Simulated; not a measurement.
# The valence band of HfO2 as photoemission sees it, part 3 of 3

Aim: the valence spectrum of HfO2 from He I to hard X-rays, and which orbitals make each feature.

DFT, PBEsol, plane-wave PAW, default files, scalar-relativistic (the session's first sound run).

So far. Step 4 (With LDA): At this level the gap is 3.96 eV on the path. Step 5 (With RPBE): At this level the gap is 4.24 eV on the path.

## 6. Other settings: basis.xc_grid = 4 and crystal.symmetry = {"detect": false}

This step: DFT, PBEsol, plane-wave PAW, default files, scalar-relativistic; changed: basis.xc_grid = 4, crystal.symmetry = {"detect": false}.

Some settings are changed to see whether the read-outs move.

Contents of input.yaml:

```yaml
crystal:
  lattice:
    - [5.118, 0.0, 0.0]
    - [0.0, 5.1857, 0.0]
    - [-0.8586630598, 0.0, 5.2138671406]
  atoms:
    - { symbol: Hf, position: [0.2755, 0.4603, 0.708] }
    - { symbol: Hf, position: [0.7245, 0.9603, 0.792] }
    - { symbol: Hf, position: [0.7245, 0.5397, 0.292] }
    - { symbol: Hf, position: [0.2755, 0.0397, 0.208] }
    - { symbol: O, position: [0.0742, 0.1684, 0.8467] }
    - { symbol: O, position: [0.9258, 0.6684, 0.6533] }
    - { symbol: O, position: [0.9258, 0.8316, 0.1533] }
    - { symbol: O, position: [0.0742, 0.3316, 0.3467] }
    - { symbol: O, position: [0.4487, 0.7419, 0.9801] }
    - { symbol: O, position: [0.5513, 0.2419, 0.5199] }
    - { symbol: O, position: [0.5513, 0.2581, 0.0199] }
    - { symbol: O, position: [0.4487, 0.7581, 0.4801] }
  symmetry: { detect: false }
kpoints:
  mp_grid: { grid: [6, 4, 4] }
scf:
  occupations: { method: fermi_dirac, width: 0.02 }
  n_extra_bands: 28
hamiltonian:
  xc: pbesol
  pseudopotentials: { kind: paw }
output:
  forces: true
  stress: true
  dos:
    projected: true
    de: 0.05
    e_range: [-30, 12]
    nscf_kmesh: { grid: [8, 8, 8] }
basis:
  xc_grid: 4
```

The run is started by

```bash
> dft run input.yaml --threads 4 --pin off --max-ram 8192MiB --backend cpu --events-out ev --progress --plain --runs-dir out
```

Numbers of over 12 decimals in the logs are rounded to 6 here.

Output:

```text
[...]
Crystal: 12 atoms, lattice volume = 138.378 Å³
Basis set: ecut = 420 eV, 2699 PW (Γ), exchange–correlation on 144×144×144 points (64 copies of the dense FFT grid, shifted against one another)
Bands: 104, of which v1, the nominal top of the filled ones, is band 76 counted from 1 (75 counted from 0)
Symmetry: 1 space group operations
k-points: 52 of 96 (time reversal used)
[...]
SCF iter   1: F=—  HF=-66901.211907 eV  |F-HF|=—  |Δ(HF+E_count)|=         —  Δρ=1.85e-2  dr2=3.88e-1  ethr=1.77e-3  ⟨swp⟩=5.7  Hψ=17080  notcnv=0  defer=714
[...]
SCF iter   8: F=-66901.114166 eV  HF=-66901.114166 eV  |F-HF|=1.47e-9  |Δ(HF+E_count)|=   1.00e-7  Δρ=5.11e-6  dr2=3.97e-8  ethr=6.58e-11  ⟨swp⟩=3.1  Hψ=18896  notcnv=0
SCF 1 converged in 8 iterations: F = -66901.114166 eV  dr2 = 3.97e-8
[...]
SCF converged after 8 iterations
Free energy (F): -66901.114166 eV
[...]
Internal energy: -66901.114166 eV  (E = F + TS)
E sigma→0 (E₀):  -66901.114166 eV
Fermi energy:    15.994662 eV
[...]
--- Forces (eV/Å), atoms counted from 1 ---
  atom   1  Hf     0.19654780    -0.05335731     0.05076298
  atom   2  Hf    -0.19654744    -0.05335708    -0.05076188
  atom   3  Hf    -0.19654796     0.05335755    -0.05076260
  atom   4  Hf     0.19654771     0.05335707     0.05076154
  atom   5  O     -0.39209128    -0.19269214    -0.09590823
  atom   6  O      0.39209108    -0.19269184     0.09590824
  atom   7  O      0.39209119     0.19269177     0.09590853
  atom   8  O     -0.39209124     0.19269165    -0.09590861
  atom   9  O     -0.07372571     0.03435353    -0.07604614
  atom  10  O      0.07372592     0.03435337     0.07604619
  atom  11  O      0.07372583    -0.03435337     0.07604656
  atom  12  O     -0.07372592    -0.03435325    -0.07604656
  max |Σ_I F_I| component: 4.93e-8 eV/Å
--- Stress (GPa, compression-positive) ---
       -1.643314      -0.000000       0.030549
       -0.000000      -2.232043       0.000000
        0.030549       0.000000      -0.973268
  P = ⅓ Tr σ = -1.6162 GPa (-16.162 kbar)
--- Band table (eV; the first three rows and the last of 52) ---
  k-point 0: bands = [... 72 lower, 13.4693, 13.4872, 13.8274, 13.9667, 18.4401, 19.0264, 19.2058, 19.4238, ... 24 higher]
  k-point 1: bands = [... 72 lower, 13.1834, 13.4119, 13.6460, 13.7524, 18.5382, 18.8982, 19.0268, 19.4642, ... 24 higher]
  k-point 2: bands = [... 72 lower, 13.1772, 13.1772, 13.4930, 13.4930, 18.7080, 18.7080, 19.1536, 19.1536, ... 24 higher]
  k-point 51: bands = [... 72 lower, 12.9512, 12.9512, 13.2456, 13.2456, 18.5064, 18.5064, 19.2125, 19.2125, ... 24 higher]
```

Run time: 2.6 min. Hardware: 4 threads of Arm Neoverse V2, shared host; peak memory 2 GiB.

A gap read on the k-mesh alone can miss the band edges.

Numbers from this step:

- free energy: -66901.1142 eV
- Fermi energy: 15.99 eV
- symmetry operations: 1
- pressure: -1.616 GPa
- gap on the k-mesh: 4.045 eV
- share of occupied states in no projected shell: 0.003 of the occupied states in the window

The DOS has structure finer than the step of the table below, so its rows give means over 2.5 eV, whole bins alone (the curve runs from -19.5 to 12.4 eV). Peaks (eV: height): total -10.09: 500; Hf 4f -10.09: 498; O 2p -4.29: 9.68, -1.49: 12.6, -0.99: 13.4, -0.79: 13.7; Hf 5d 5.41: 8.34, 5.71: 8.09, 6.21: 7.81, 6.61: 6.57; Hf 6s -17.19: 0.696, 10.01: 0.702, 11.01: 1.02, 11.61: 0.941.

* holds the states left over by the projection beside any projected weight of its own. The DOS by E, zero at the valence-band maximum; means over each step; values in states/eV/cell:

| E (eV) | total | Hf 4f | O 2p | Hf 5d | Hf 6s | Hf 6p* | O 2s |
| --- | --- | --- | --- | --- | --- | --- | --- |
| -17.5 | 3.38 | 0.0121 | 0.0137 | 0.413 | 0.297 | 0.0737 | 2.57 |
| -15.0 | 3.02 | 0.0264 | 0.00676 | 0.315 | 0.0563 | 0.106 | 2.50 |
| -12.5 | 0 | 0 | 0 | 0 | 0 | 0 | 0 |
| -10.0 | 22.4 | 22.3 | 0.0828 | 0.0134 | 0.00454 | 0.00279 | 0.0251 |
| -7.5 | 0 | 0 | 0 | 0 | 0 | 0 | 0 |
| -5.0 | 5.20 | 0.0161 | 3.62 | 1.26 | 0.186 | 0.0643 | 0.0444 |
| -2.5 | 9.39 | 0.0478 | 7.67 | 1.26 | 0.150 | 0.165 | 0.104 |
| 0.0 | 4.62 | 0.0203 | 4.26 | 0.231 | 0.0157 | 0.0768 | 0.0162 |
| 2.5 | 0 | 0 | 0 | 0 | 0 | 0 | 0 |
| 5.0 | 5.33 | 0.00150 | 0.637 | 4.35 | 0.109 | 0.150 | 0.0856 |
| 7.5 | 6.62 | 0.00153 | 0.906 | 4.50 | 0.352 | 0.338 | 0.524 |
| 10.0 | 5.53 | 0.00147 | 1.14 | 2.99 | 0.576 | 0.560 | 0.265 |

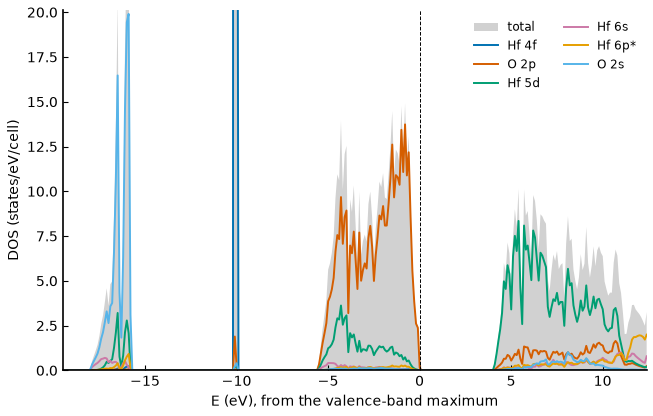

DOS, plotted against E. The peaks of deep states run off the scale.

Side by side:

```
              quantity  this run  base run  difference
gap on the k-mesh (eV)    4.0451    4.0451      4.2e-7
```

The gap on the k-mesh moves by 0.00 eV at most against the base run, and the converged energy is the same to the last digits.

## 7. Outcome

```json
{
 "least gap on the mesh and the path": "4.05 eV",
 "strongest listed peak within 13 eV of the zero, at 1486.7 eV": "10.1 eV binding, mostly Hf 4f",
 "strongest listed peak within 13 eV of the zero, at 21.2 eV": "0.9 eV binding, mostly O 2p",
 "Hf 5d centre of the filled part": "-6.04 eV (2.2 states an atom)",
 "Hf 4f centre of the filled part": "-10.07 eV (14.0 states an atom)",
 "PBEsol (66 s on 4 threads)": "gap 4.05 eV, highest Al Kα peak within 13 eV at 10.1 eV (Hf 4f)",
 "LDA (67 s on 4 threads)": "gap 3.96 eV, highest Al Kα peak within 13 eV at 10.2 eV (Hf 4f)",
 "RPBE (67 s on 4 threads)": "gap 4.24 eV, highest Al Kα peak within 13 eV at 10.2 eV (Hf 4f)",
 "other settings (2.6 min on 4 threads)": "gap 4.05 eV, highest Al Kα peak within 13 eV at 10.1 eV (Hf 4f)"
}
```

In words: HfO2 is an insulator or semiconductor at the base level (gap 4.05 eV), and its valence spectrum changes with photon energy as the shells' cross sections do. At 21.2 eV the valence spectrum has its highest listed peaks within 8.65 eV at 0.9 eV (O 2p), 1.5 eV (O 2p), 2.7 eV (O 2p) and 4.2 eV (O 2p). At 1486.7 eV the valence spectrum has its highest listed peak within 13 eV at 10.1 eV (Hf 4f). The shell named is the one with most of the intensity, cross sections included, not always the one with most states there. With LDA, the gap on the path moves from 4.05 to 3.96 eV. With RPBE, the gap on the path moves from 4.05 to 4.24 eV. At 21.2 eV the area is led by O 2p (78 %), at 5950 eV by Hf 4f (81 %), a shell that the model's window at 21.2 eV leaves out. Kohn–Sham levels aren't quasiparticle energies, so peak positions are approximate. Semilocal functionals underbind filled localised shells, so the Hf 4f peak should lie deeper in a measurement, and spin–orbit coupling splits d and f lines of heavy atoms. Each run has its own recipe for the spectra (widths, photon energies, in some runs the light), so peak heights and places can differ between runs for that reason too. Semilocal Kohn–Sham gaps are too small as a rule. Spin–orbit coupling is left out, which matters for the heavy atoms here.

[Logs are printed without paths, hosts, clocks, repeated set-up lines and the standing remarks that a program may print on its own settings, such as how far it seeks lower states.]

[Hosts, paths, dates, database ids (printed as entryN), source tags and the programs' standing remarks are cut or masked in the printed files.]

[Maps of the electrostatic potential energy from the program leave out the sawtooth potential of an applied field or a dipole correction, so their vacuum need not be flat; work functions include it.]

[Peak lists hold at most the 14 tallest peaks of each spectrum; further lines can be left out.]
